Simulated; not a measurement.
# NaTiS₂: which moments are parallel?

NaTiS₂, trigonal, space group P3̄m1 (No. 164). Collinear spins, PBEsol+U. Red arrows stand for moments up, blue ones for moments down; the arrows' direction in space is only a way to draw them. Other atoms are drawn small. Thin lines mark a cell that repeats in the calculation.

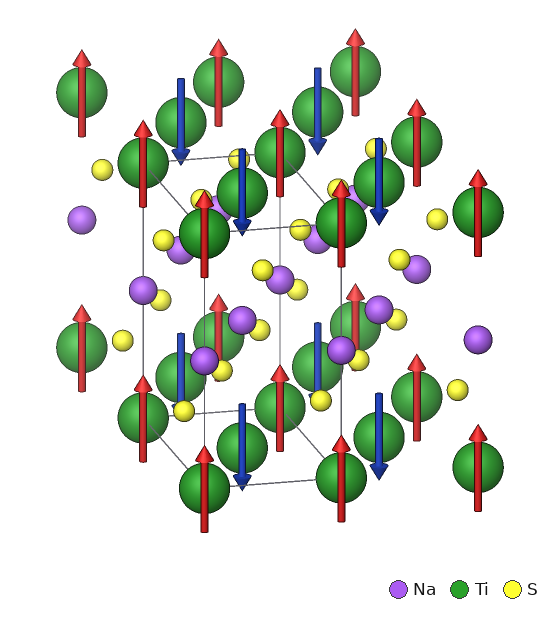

The Ti atoms carry 0.78 μB each, as the program attributes them to the atoms. Counted once each, as many moments point up as down, so the order is antiferromagnetic; the picture shows some atoms more than once. Seen from any one Ti atom, of the 6 Ti at 3.56 Å, 2 are parallel and 4 antiparallel; of the 6 Ti at 6.16 Å, 2 are parallel and 4 antiparallel; both Ti at 6.72 Å are parallel. One run doesn't tell whether another order has a lower energy.

Cost of the run (SCF, PBEsol+U, spin-polarised, NaTiS2, 8 atoms, k-mesh 8×4×4, cutoff 420 eV): 16 s of wall time on 2 threads of Arm Neoverse V1, shared host.
